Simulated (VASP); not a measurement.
# HfO2: structure and properties in VASP, part 6 of 8

Wanted: the relaxed cell of HfO2 and its properties. The start is a cell from a database of measured crystal structures.

VASP 6.6.1, plane waves and PAW; the level of theory is named at each step.

So far, gap on the k-mesh (eV): step 2 (relaxing cell and atoms (LDA)) 3.99; step 6 (density of states (LDA)) 3.96; step 7 (vibrations at Γ (LDA)) 3.99.

### Step 8. Band structure (LDA + SOC)

This step: LDA, spin-orbit coupling; plane waves and PAW (Hf_pv, O) (VASP 6.6.1).

Levels along the symmetry lines show where the bands peak and cross; KPOINTS_OPT computes them in the converged potential. Spin-orbit coupling needs spinors and the noncollinear program, where each band holds one electron.

The input, INCAR:

```
SYSTEM = HfO2
PREC = Accurate
ENCUT = 520
EDIFF = 1E-06
NELM = 100
ISMEAR = 0
SIGMA = 0.05
LREAL = .FALSE.
ALGO = Normal
GGA = CA
LNONCOLLINEAR = .TRUE.
MAGMOM = 0 0 0 0 0 0 0 0 0 0 0 0 0 0 0 0 0 0 0 0 0 0 0 0 0 0 0 0 0 0 0 0 0 0 0 0
NBANDS = 112
GGA_COMPAT = .FALSE.
LASPH = .TRUE.
LSORBIT = .TRUE.
LMAXMIX = 4
LORBIT = 11
LWAVE = .FALSE.
LCHARG = .FALSE.
KPAR = 8
```

The input, POSCAR:

```
HfO2
1.0
    5.0336813413      0.0000000000     -0.0097849108
    0.0000000000      5.1235478694      0.0000000000
   -0.8545688471      0.0000000000      5.1268384580
Hf O
4 8
Direct
    0.2778888584      0.0425467018      0.2080372774
    0.7221111416      0.5425467018      0.2919627226
    0.7221111416      0.9574532982      0.7919627226
    0.2778888584      0.4574532982      0.7080372774
    0.4463862549      0.7584811642      0.4815818632
    0.5536137451      0.2584811642      0.0184181368
    0.5536137451      0.2415188358      0.5184181368
    0.4463862549      0.7415188358      0.9815818632
    0.0728063666      0.3405070174      0.3380925450
    0.9271936334      0.8405070174      0.1619074550
    0.9271936334      0.6594929826      0.6619074550
    0.0728063666      0.1594929826      0.8380925450
```

The input, KPOINTS:

```
Automatic mesh
0
Gamma
4 4 4
0 0 0
```

The input, KPOINTS_OPT:

```
Line mode
12
Line-mode
Reciprocal
  0.00000000   0.00000000   0.00000000 GAMMA
  0.00000000   0.00000000   0.50000000 Y

  0.00000000   0.00000000   0.50000000 Y
 -0.43139056   0.00000000   0.57409106 H

 -0.43139056   0.00000000   0.57409106 H
 -0.50000000   0.00000000   0.50000000 C

 -0.50000000   0.00000000   0.50000000 C
 -0.50000000   0.50000000   0.50000000 E

 -0.50000000   0.50000000   0.50000000 E
 -0.56860944   0.50000000   0.42590894 M1

 -0.56860944   0.50000000   0.42590894 M1
 -0.50000000   0.50000000   0.00000000 A

 -0.50000000   0.50000000   0.00000000 A
 -0.50000000   0.00000000   0.00000000 X

 -0.50000000   0.00000000   0.00000000 X
 -0.56860944   0.00000000   0.42590894 H1

 -0.43139056   0.50000000   0.57409106 M
  0.00000000   0.50000000   0.50000000 D

  0.00000000   0.50000000   0.50000000 D
  0.00000000   0.50000000   0.00000000 Z

  0.00000000   0.00000000   0.50000000 Y
  0.00000000   0.50000000   0.50000000 D
```

Potentials, in the order of the species: Hf_pv and O (LDA family, release 64).

Launch:

```console
$ mpirun -np 8 vasp_ncl
```

The log of the run:

```text
[... set-up lines as in an earlier step ...]
 entering main loop
       N       E                     dE             d eps       ncg     rms          rms(c)
DAV:   1     0.577404343722E+03    0.57740E+03   -0.49936E+04  6720   0.158E+03
DAV:   2    -0.113552493352E+03   -0.69096E+03   -0.65943E+03  8048   0.421E+02
DAV:   3    -0.155828131228E+03   -0.42276E+02   -0.41994E+02  8040   0.942E+01
DAV:   4    -0.156520889476E+03   -0.69276E+00   -0.69071E+00  8000   0.127E+01
DAV:   5    -0.156534886200E+03   -0.13997E-01   -0.13982E-01  7856   0.166E+00    0.135E+02
DAV:   6    -0.136192333813E+03    0.20343E+02   -0.10379E+02  7360   0.425E+01    0.108E+02
DAV:   7    -0.135693990619E+03    0.49834E+00   -0.57103E+00  7960   0.116E+01    0.598E+01
DAV:   8    -0.135612245805E+03    0.81745E-01   -0.42982E-01  7400   0.365E+00    0.205E+01
DAV:   9    -0.135566270640E+03    0.45975E-01   -0.20278E-01  8080   0.192E+00    0.222E+00
DAV:  10    -0.135557153793E+03    0.91168E-02   -0.21081E-02  7480   0.798E-01    0.130E+00
DAV:  11    -0.135557093093E+03    0.60700E-04   -0.29565E-03  8312   0.279E-01    0.222E-01
DAV:  12    -0.135557088335E+03    0.47578E-05   -0.47165E-04  7856   0.106E-01    0.833E-02
DAV:  13    -0.135557090650E+03   -0.23156E-05   -0.30605E-05  9056   0.356E-02    0.366E-02
DAV:  14    -0.135557092741E+03   -0.20905E-05   -0.48708E-06  6824   0.992E-03    0.144E-02
DAV:  15    -0.135557092424E+03    0.31660E-06   -0.13786E-06  5528   0.643E-03
   1 F= -.13555709E+03 E0= -.13555709E+03  d E =-.568874E-19  mag=     0.0000    -0.0000     0.0000
 Start KPOINTS_OPT (optional k-point list driver)
k-point batch [1-30\132]
       N       E                     dE             ncg
DAV:   1    -0.331384711250E+04   -0.44291E+05     6720
DAV:   2    -0.226683061518E+05   -0.19354E+05     7864
DAV:   3    -0.240529874661E+05   -0.13847E+04     8200
DAV:   4    -0.240842503339E+05   -0.31263E+02     8000
DAV:   5    -0.240852040336E+05   -0.95370E+00     7984
DAV:   6    -0.240852458945E+05   -0.41861E-01     8360
DAV:   7    -0.240852470090E+05   -0.11144E-02     8008
DAV:   8    -0.240852470634E+05   -0.54424E-04     7048
DAV:   9    -0.240852470659E+05   -0.25459E-05     5616
DAV:  10    -0.240852470661E+05   -0.17308E-06     5160
[...]
k-point batch [121-132\132]
       N       E                     dE             ncg
DAV:   1     0.342419342227E+05   -0.23012E+05     2688
DAV:   2     0.264244320875E+05   -0.78175E+04     3160
DAV:   3     0.258863830609E+05   -0.53805E+03     3248
DAV:   4     0.258740896705E+05   -0.12293E+02     3208
DAV:   5     0.258737064398E+05   -0.38323E+00     3224
DAV:   6     0.258736895429E+05   -0.16897E-01     3240
DAV:   7     0.258736889536E+05   -0.58934E-03     3224
DAV:   8     0.258736889262E+05   -0.27389E-04     2672
DAV:   9     0.258736889246E+05   -0.15807E-05     2328
DAV:  10     0.258736889245E+05   -0.10967E-06     2016
```

The job ended after 5.6 min (8 MPI ranks of Intel Xeon 6975P-C (Granite Rapids), shared host; peak memory 9.8 GiB).

Parts of OUTCAR (step 8):

```text
   k-points           NKPTS =     30   k-points in BZ     NKDIM =     30   number of bands    NBANDS=    112

   NELECT =      88.0000    total number of electrons

 E-fermi :   3.5268

 k-point     1 :       0.0000    0.0000    0.0000
  band No.  band energies     occupation
    ...
     84       2.7194      1.00000
     85       3.0586      1.00000
     86       3.0586      1.00000
     87       3.2243      1.00000
     88       3.2243      1.00000
     89       7.5982      0.00000
     90       7.5982      0.00000
     91       8.3193      0.00000
     92       8.3193      0.00000
     93       8.4049      0.00000
    ...

  Total        0.1350292      0.1861615      0.1686822      0.0000000      0.0000000     -0.0254640
  in kB        1.6367143      2.2564982      2.0446292      0.0000000      0.0000000     -0.3086543
  external PRESSURE =       1.9792806 kB  Pullay stress =       0.0000000 kB

 POSITION                                       TOTAL-FORCE (eV/Angst)
 -----------------------------------------------------------------------------------
      1.22102      0.21799      1.06385        -0.005165      0.004472      0.009144
      3.38538      2.77976      1.48978         0.005165      0.004472     -0.009144
      2.95809      4.90556      4.05320         0.005165     -0.004472     -0.009144
      0.79374      2.34378      3.62727        -0.005165     -0.004472      0.009144
      1.83542      3.88611      2.46462        -0.004453     -0.001424      0.000805
      2.77098      1.32434      0.08901         0.004453     -0.001424     -0.000805
      2.34369      1.23743      2.65243         0.004453      0.001424     -0.000805
      1.40814      3.79921      5.02804        -0.004453      0.001424      0.000805
      0.07756      1.74460      1.73263        -0.005036     -0.000013     -0.009988
      4.52884      4.30638      0.82100         0.005036     -0.000013      0.009988
      4.10155      3.37894      3.38442         0.005036      0.000013      0.009988
     -0.34972      0.81717      4.29605        -0.005036      0.000013     -0.009988
 -----------------------------------------------------------------------------------
    total drift:                               -0.000000     -0.000000     -0.000000

  FREE ENERGIE OF THE ION-ELECTRON SYSTEM (eV)
  ---------------------------------------------------
  free  energy   TOTEN  =      -135.5570924243 eV

  energy  without entropy=     -135.5570924243  energy(sigma->0) =     -135.55709242

 Spin-Orbit-Coupling matrix elements
 Ion:    1  E_soc:     -1.2799734
 Ion:    2  E_soc:     -1.2799734
 Ion:    3  E_soc:     -1.2799734
 Ion:    4  E_soc:     -1.2799734
 Ion:    5  E_soc:     -0.0005733
 Ion:    6  E_soc:     -0.0005733
 Ion:    7  E_soc:     -0.0005733
 Ion:    8  E_soc:     -0.0005733
 Ion:    9  E_soc:     -0.0005776
 Ion:   10  E_soc:     -0.0005776
 Ion:   11  E_soc:     -0.0005776
 Ion:   12  E_soc:     -0.0005776

 magnetization (x)
# of ion       s       p       d       tot
------------------------------------------
    1       -0.000  -0.000  -0.000  -0.000
    2        0.000   0.000   0.000   0.000
    3       -0.000  -0.000  -0.000  -0.000
    4        0.000   0.000   0.000   0.000
    5        0.000   0.000   0.000   0.000
    6       -0.000  -0.000   0.000  -0.000
    7        0.000   0.000   0.000   0.000
    8       -0.000  -0.000   0.000  -0.000
    9        0.000  -0.000   0.000   0.000
   10       -0.000   0.000   0.000  -0.000
   11        0.000  -0.000   0.000   0.000
   12       -0.000   0.000   0.000  -0.000
--------------------------------------------------
tot          0.000   0.000  -0.000  -0.000

 magnetization (y)
# of ion       s       p       d       tot
------------------------------------------
    1        0.000   0.000   0.000   0.000
    2        0.000   0.000   0.000   0.000
    3        0.000   0.000   0.000   0.000
    4        0.000   0.000   0.000   0.000
    5        0.000   0.000   0.000   0.000
    6        0.000   0.000   0.000   0.000
    7        0.000   0.000   0.000   0.000
    8        0.000   0.000   0.000   0.000
    9       -0.000  -0.000   0.000  -0.000
   10       -0.000  -0.000   0.000  -0.000
   11       -0.000  -0.000   0.000  -0.000
   12       -0.000  -0.000   0.000  -0.000
--------------------------------------------------
tot          0.000   0.000   0.000   0.000

 magnetization (z)
# of ion       s       p       d       tot
------------------------------------------
    1        0.000  -0.000  -0.000  -0.000
    2       -0.000   0.000   0.000   0.000
    3        0.000  -0.000  -0.000  -0.000
    4       -0.000   0.000   0.000   0.000
    5        0.000   0.000   0.000   0.000
    6       -0.000  -0.000   0.000  -0.000
    7        0.000   0.000   0.000   0.000
    8       -0.000  -0.000   0.000  -0.000
    9       -0.000  -0.000   0.000  -0.000
   10        0.000   0.000   0.000   0.000
   11       -0.000  -0.000   0.000  -0.000
   12        0.000   0.000   0.000   0.000
--------------------------------------------------
tot         -0.000   0.000   0.000   0.000

[... 7 parts as in an earlier step ...]

[... 9 further parts left out ...]
```

Numbers from this step:

* SCF cycles: 15
* bands: 112
* irreducible k-points: 30
* free energy (TOTEN): -135.5571 eV
* Fermi energy: 3.527 eV
* pressure: 0.1979 GPa
* least gap on mesh and path: 3.907 eV
* least direct gap on mesh and path: 3.988 eV
* conduction bottom at k: 0.5, 0, 0
* least direct gap at k: -0.5187, 0, 0.1162

On-site spin-orbit energy by atom:

```
atom  on-site spin-orbit energy (eV)
 Hf1                           -1.28
 Hf2                           -1.28
 Hf3                           -1.28
 Hf4                           -1.28
  O5                            0.00
  O6                            0.00
  O7                            0.00
  O8                            0.00
  O9                            0.00
 O10                            0.00
 O11                            0.00
 O12                            0.00
```

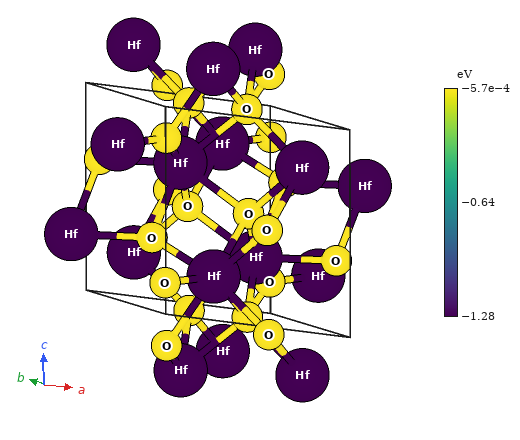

Atoms coloured by on-site spin-orbit energy. Some periodic images of atoms are drawn too.

The electronic bands at the labelled points (eV, zero at the valence-band top; v1 is the highest filled band, c1 the lowest empty one):

```
    point     v4     v3     v2     v1    c1    c2    c3    c4
        Γ  -0.17  -0.17   0.00   0.00  4.37  4.37  5.09  5.09
        Y  -0.49  -0.49  -0.49  -0.49  4.66  4.66  4.66  4.66
        H  -0.64  -0.64  -0.32  -0.32  4.18  4.18  4.42  4.42
        C  -0.46  -0.46  -0.46  -0.46  4.28  4.28  4.28  4.28
        E  -0.76  -0.76  -0.68  -0.68  4.49  4.49  4.52  4.52
       M1  -0.73  -0.73  -0.67  -0.67  4.51  4.51  4.54  4.54
        A  -0.64  -0.64  -0.64  -0.64  4.69  4.69  4.69  4.69
        X  -0.40  -0.40  -0.10  -0.10  3.91  3.91  5.08  5.08
       H1  -0.64  -0.64  -0.32  -0.32  4.18  4.18  4.42  4.42
jump to M  -0.73  -0.73  -0.67  -0.67  4.51  4.51  4.54  4.54
        D  -0.66  -0.66  -0.59  -0.59  4.84  4.84  4.88  4.88
        Z  -0.46  -0.46  -0.46  -0.46  4.95  4.95  4.95  4.95
jump to Y  -0.49  -0.49  -0.49  -0.49  4.66  4.66  4.66  4.66
        D  -0.66  -0.66  -0.59  -0.59  4.84  4.84  4.88  4.88
```

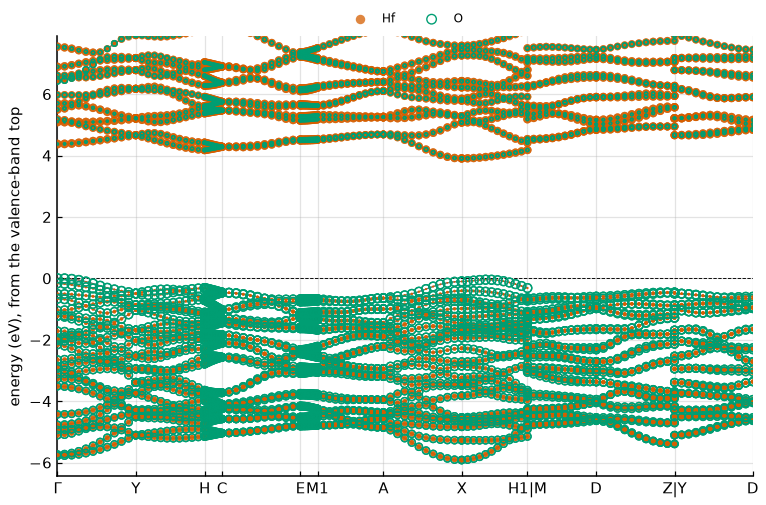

Electronic bands along the path; dots are coloured as in the legend, and their area grows with the weight.

The gap moves by -0.02 eV against LDA, which ran on another mesh.

(Continued in part 7 of 8.)

[Lines on the potential files, build, host, timing and source positions are cut from VASP's logs without a mark.]

[Logs are printed without paths, hosts, clocks, repeated set-up lines and the standing remarks that a program may print on its own settings, such as how far it seeks lower states.]

[Hosts, paths, dates, database ids (printed as entryN), source tags and the programs' standing remarks are cut or masked in the printed files.]

[A measured line is paired with the nearest computed mode of its activity, which favours agreement.]

[In band tables of VASP the shares of atoms and orbitals are scaled to a sum of 1 inside the atoms' spheres.]
